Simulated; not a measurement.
AlAu2: single-point calculation

System: AlAu2 (3 atoms in the cell).
Method: DFT LDA, scalar-relativistic, plane waves, PAW, no spin polarisation.

The structure derives from a Materials Project entry. Figures and captions count atoms from 1; the log counts them from 0 in places.

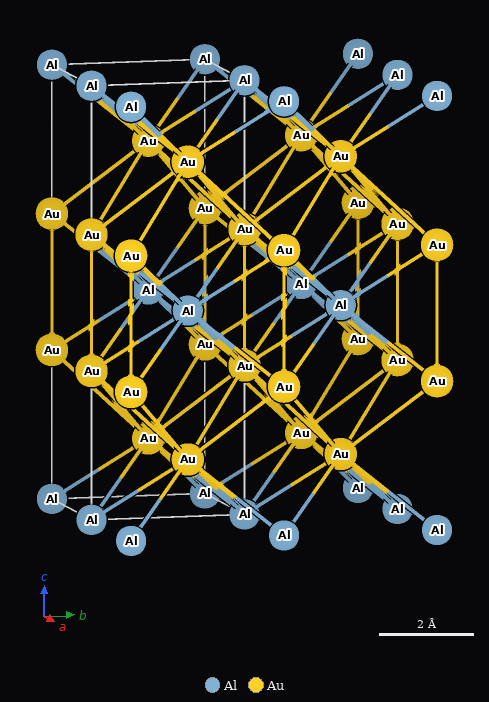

The structure as given in the input (ball-and-stick view of the cell 2 times as large as that of the calculation, set on its symmetry axes, repeated 2 × 2 × 1, seen slightly off an axis).

Results in brief

```json
{"quantity": "outcome", "value": "converged"}
{"quantity": "space group (tolerance 0.01 Å)", "value": "I4/mmm (139)"}
{"quantity": "electrons treated", "value": "41"}
{"quantity": "free energy", "value": "−26243.5629 eV"}
{"quantity": "Fermi energy", "value": "15.528 eV"}
{"quantity": "gap on the k-point mesh", "value": "none (metallic)"}
{"quantity": "pressure", "value": "−14.67 GPa"}
{"quantity": "largest force (length of the vector)", "value": "0.380 eV/Å"}
{"quantity": "hardware", "value": "2 threads of Arm Neoverse V1, 24 GiB of memory available, shared host"}
{"quantity": "wall time", "value": "9.7 s (CPU time 19 s)"}
{"quantity": "peak memory", "value": "0.56 GiB"}
```

Notes

Spin–orbit coupling is left out, which matters for Au. The cell is under a tension of 14.7 GPa at this level, so it is not at its equilibrium volume.

The input
```yaml
crystal:
  lattice:
    - [-1.68535, 1.68535, 4.675]
    - [1.68535, -1.68535, 4.675]
    - [1.68535, 1.68535, -4.675]
  atoms:
    - { symbol: Al, position: [0.0, 0.0, 0.0] }
    - { symbol: Au, position: [0.6570428093, 0.6570428093, 0.0] }
    - { symbol: Au, position: [0.3429571907, 0.3429571907, 0.0] }
basis:
  ecutwfc: 420
kpoints:
  mp_grid: { grid: [16, 16, 16] }
hamiltonian:
  xc: lda
scf:
  occupations: { method: gaussian, width: 0.15 }
output:
  forces: true
  stress: true
  eigenvalues: true
```

Command:
```bash
dft run input.yaml --threads 2 --pin off --max-ram 4096MiB --backend cpu --events-out ev --progress --plain --runs-dir out
```

Log
```
basis.fft_grid_basis auto: the FFT boxes are laid along the combinations [[1, 0, 1], [0, 1, 1], [0, 0, 1]] of the cell's own vectors, 3.371, 3.371 and 5.248 Å long. The dense box has 24×24×36 points. Along the cell's own vectors, as sized, it would have 36×36×36, 2.25 times as many. Of the 16 symmetry operations that the crystal satisfies within crystal.symmetry.tolerance (time reversal apart; of a slab, those that keep its plane) the dense box along the cell's own vectors carries 16, and the one as laid loses 12 of those. basis.fft_grid_basis: typed keeps the cell's own vectors: state it where this run's energies or levels are differenced outside the engine with another run's, or held beside a run that keeps those vectors.
Engine: dft, aarch64-unknown-linux-gnu
Pseudopotentials: kind: paw
Pseudopotential: Al, paw, valence charge 3, recommended cutoff 420 eV (normal), Al.paw
Pseudopotential: Au, paw, valence charge 19, recommended cutoff 420 eV (normal), Au.paw
Functional definition: SPW92
  exchange = slater_x
  correlation = pw_c
Crystal: 3 atoms, lattice volume = 53.116 Å³
Basis set: ecut = 420 eV, 1043 PW (Γ), FFT grids on a1+a3, a2+a3, a3
Bands: 25, of which v1, the nominal top of the filled ones, is band 21 counted from 1 (20 counted from 0)
Symmetry: 16 space group operations
Space group: I4/mmm (ITA 139), of the structure as read, at distance tolerance 3.8e-5 Å
k-points: 349 of 4096
Non-local potential: Al, projectors of the file, l = 0: 2, l = 1: 2, l = 2: 1
Non-local potential: Au, projectors of the file, l = 0: 3, l = 1: 2, l = 2: 2, l = 3: 1
PAW form: soft (Blöchl's): semilocal exchange-correlation on the pseudo side does not see the compensation charge
PAW frozen core: Al, regenerated for the run's functional, and the local potential with it (the file was generated under x = pbe(κ = 0.804, μ = 0.2195149727645171), c = pbe(β = 0.06672455060314922))
PAW frozen core: Au, regenerated for the run's functional, and the local potential with it (the file was generated under x = pbe(κ = 0.804, μ = 0.2195149727645171), c = pbe(β = 0.06672455060314922))
PAW one-centre angular grid: Al, 110 points (default); XC on 64 Gauss nodes
PAW one-centre angular grid: Au, 590 points (default); XC on 64 Gauss nodes
Initial density: superposition of atomic densities (neutral atoms: chi_scale 0, normalization atom), corrected by the library's trained network
Initial wavefunctions: pseudopotential atomic-orbital guess
Functional: x = slater, c = lda
SCF iter   1: F=—  HF=-26243.563249 eV  |F-HF|=—  |Δ(HF+E_count)|=         —  Δρ=5.29e-3  dr2=8.02e-3  ethr=1.77e-3  ⟨swp⟩=5.0  Hψ=32940  notcnv=0
preconditioner: auto → Kerker (q_TF=auto, 2.613 Å⁻¹)  [metal: Δε(μ)=0.045 eV  Ē_g=8.733 eV  σ=0.150 eV  W_gap=0.16  n_scr=10 (ndim 8)  ℏωp=25.5 eV  f_vac=0.000  D(μ)=0.71/eV (n_scr^D=2)]
SCF iter   2: F=—  HF=-26243.563539 eV  |F-HF|=—  |Δ(HF+E_count)|=   2.89e-4  Δρ=3.05e-3  dr2=3.35e-3  ethr=1.96e-5  ⟨swp⟩=1.7  Hψ=12269  notcnv=0
SCF iter   3: F=—  HF=-26243.562891 eV  |F-HF|=—  |Δ(HF+E_count)|=   6.48e-4  Δρ=4.05e-4  dr2=1.28e-4  ethr=8.17e-6  ⟨swp⟩=2.1  Hψ=10483  notcnv=0
SCF iter   4: F=—  HF=-26243.562865 eV  |F-HF|=—  |Δ(HF+E_count)|=   2.55e-5  Δρ=1.34e-4  dr2=6.95e-6  ethr=3.12e-7  ⟨swp⟩=2.1  Hψ=12393  notcnv=0
SCF iter   5: F=—  HF=-26243.562861 eV  |F-HF|=—  |Δ(HF+E_count)|=   3.72e-6  Δρ=3.31e-5  dr2=4.01e-7  ethr=1.69e-8  ⟨swp⟩=2.1  Hψ=15507  notcnv=0
SCF iter   6: F=-26243.562861 eV  HF=-26243.562861 eV  |F-HF|=3.74e-8  |Δ(HF+E_count)|=   5.24e-8  Δρ=7.60e-6  dr2=5.40e-8  ethr=2.44e-10  ⟨swp⟩=5.6  Hψ=34078  notcnv=0
SCF 1 converged in 6 iterations: F = -26243.562861 eV  dr2 = 5.40e-8
  greatest PAW one-centre occupation: 1.003 electrons in one spin orbital (limit 2), on the Au atom at site 2 (counted from 0), in its partial waves of l = 0
SCF converged after 6 iterations
Free energy (F): -26243.562861 eV
Harris-Foulkes:  -26243.562861 eV  (|F-HF|=3.74e-8)
Internal energy: -26243.554894 eV  (E = F + TS)
E sigma→0 (E₀):  -26243.558877 eV
Entropy (-TS):   -0.007968 eV (-2.656 meV/atom)
Fermi energy:    15.528245 eV
--- Per-component energies (eV) ---
  E_band       = -594.488752
  E_kinetic    = 1229.302419
  E_local      = -4667.830399  (includes V_loc(G=0)·N_el)
  E_nonlocal   = 169.556338
  E_hartree    = 1994.676178
  E_xc         = -492.156717
  E_vxc        = -578.659494  (∫ρ·V_xc dr)
  E_paw        = -19288.276248  (= ΣΔE_a)
  E_vpaw       = -736.217786  (= ΣTr[D̂ρ^β])
  E_aug_tail   = 0.002587  (compensation charges beyond the density's cutoff)
  E_ewald      = -5189.930203
  E_core_change = 1.101152  (= ΣΔE_core)
  E_smearing   = -0.007968  (= −TS)
  E_closure    = -0.000000  (closes the sum)
  Σ components = -26243.562861   (vs F -26243.562861, Δ=0.00e0)
--- Forces (eV/Å), atoms counted from 1 ---
  atom   1  Al    -0.00000000     0.00000000     0.00000000
  atom   2  Au     0.00000000     0.00000000    -0.37950893
  atom   3  Au     0.00000000    -0.00000000     0.37950893
  max |Σ_I F_I| component: 2.78e-16 eV/Å
--- Stress (GPa, compression-positive) ---
      -12.912946       0.000000       0.000000
        0.000000     -12.912946       0.000000
        0.000000       0.000000     -18.185570
  P = ⅓ Tr σ = -14.6705 GPa (-146.705 kbar)
--- Band table (eV; the first three rows and the last of 349) ---
  k-point 0: bands = ["-90.6335", "-90.6266", "-41.9976", "-41.9384", "-41.9384", "-41.8996", "-41.8954", "-41.8954", "5.1858", "9.1387", "9.6160", "10.5259", "10.7141", "10.8925", "10.9283", "10.9283", "11.1270", "11.1270", "12.1438", "13.9004", "15.5429", "21.0199", "21.0199", "22.2113", "22.2113"]
  k-point 1: bands = ["-90.6334", "-90.6267", "-41.9973", "-41.9392", "-41.9388", "-41.8986", "-41.8973", "-41.8956", "5.3042", "9.2134", "9.6559", "10.4540", "10.5979", "10.7165", "10.9116", "10.9209", "11.1978", "11.2457", "12.1264", "14.1600", "15.6163", "20.0691", "20.5017", "21.2480", "21.9754"]
  k-point 2: bands = ["-90.6330", "-90.6269", "-41.9962", "-41.9416", "-41.9395", "-41.9028", "-41.8965", "-41.8961", "5.6518", "9.4306", "9.7681", "10.1153", "10.3989", "10.6721", "10.8348", "10.9088", "11.1593", "11.4522", "12.0990", "14.8286", "15.8389", "18.7734", "19.6917", "20.0277", "21.3283"]
  k-point 348: bands = ["-90.6320", "-90.6281", "-41.9504", "-41.9471", "-41.9424", "-41.9424", "-41.8914", "-41.8914", "6.8008", "7.4167", "9.3340", "9.3489", "10.2659", "10.2659", "11.0085", "11.0784", "11.9983", "12.1470", "12.1470", "12.6140", "18.5736", "18.5736", "20.8531", "22.0044", "22.5420"]
```

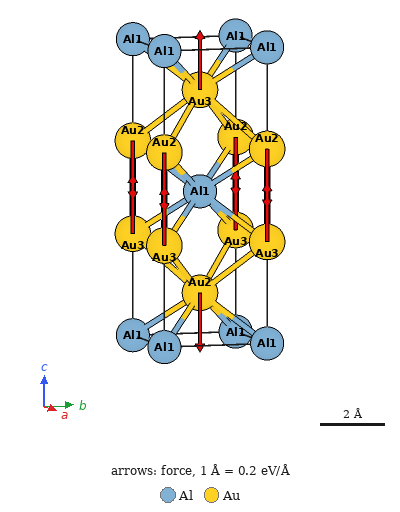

Forces on the atoms as red arrows (ball-and-stick view of the cell 2 times as large as that of the calculation, set on its symmetry axes, seen slightly off an axis; atoms are numbered from 1 in the order of the input). The largest act on Au2, Au3 (0.38 eV/Å). The geometry is not a stationary point of this energy.
